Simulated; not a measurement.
System: InSb (F-43m), space group F-43m.

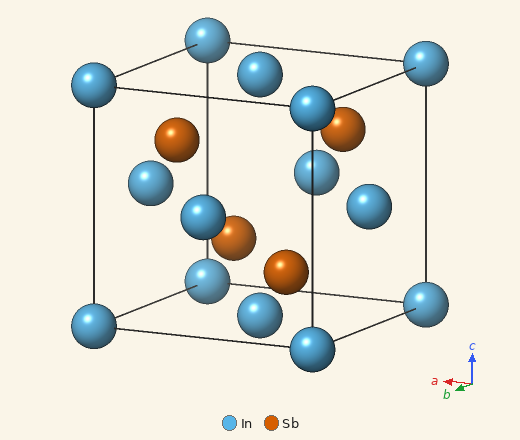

The structure (indium blue, antimony orange). Some periodic images of atoms are drawn too.

```
In Sb
1.0
     0.00000    3.25937    3.25937
     3.25937    0.00000    3.25937
     3.25937    3.25937    0.00000
In Sb
1 1
Direct
  0.00000 0.00000 0.00000
  0.25000 0.25000 0.25000
```

Method: DFT PBEsol, scalar-relativistic, plane waves, PAW. Settings: cutoff 420 eV, 14×14×14 k-mesh, Methfessel-Paxton occupations, smearing width 0.2 eV, PAW set soft 2. Where the functional closes the gap at Γ, the partly filled states at that one point of a Γ-centred mesh soften the zone-centre modes by up to a few per cent. With no gap, or one that is small against the smearing, the frequencies hang on the k mesh and the smearing, most of all near Kohn anomalies. A semilocal functional can close a gap that the real compound would have, so the metallic treatment may be an artefact of the level. Spin-orbit coupling is left out, which can matter for the heavy elements here.

Patterns of degenerate modes are one choice out of their space.

Q: What does the calculation give for the vibrational modes at Γ?

2 atoms give 6 modes, of which three are translations at zero and 3 are optical. In the optical mode the centre of mass rests, so In takes the share M(Sb)/(M(In) + M(Sb)) = 51 % of the kinetic energy. The highest mode in this list at Γ, 172.7 cm⁻¹, has its largest share on In (51 % of the kinetic energy).

The modes at Γ (shares of kinetic energy by element, %):

```
mode  frequency (cm⁻¹)  symmetry  In %  Sb %
   1               0.0  acoustic    49    51
   2               0.0  acoustic    49    51
   3               0.0  acoustic    49    51
   4             172.7        T2    51    49
   5             172.7        T2    51    49
   6             172.7        T2    51    49
```

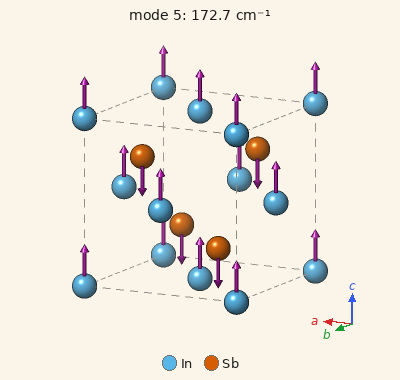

Displacement patterns of mode 5 at Γ; arrows are exaggerated.

Cost of the run (DFPT phonons, PBEsol, InSb, 2 atoms, k-mesh 14×14×14, cutoff 420 eV): 23 s of wall time on 4 threads of Arm Neoverse V2, shared host.

[Logs are printed without paths, hosts, clocks, repeated set-up lines and the standing remarks that a program may print on its own settings, such as how far it seeks lower states.]

[Hosts, paths, dates, database ids (printed as entryN), source tags and the programs' standing remarks are cut or masked in the printed files.]
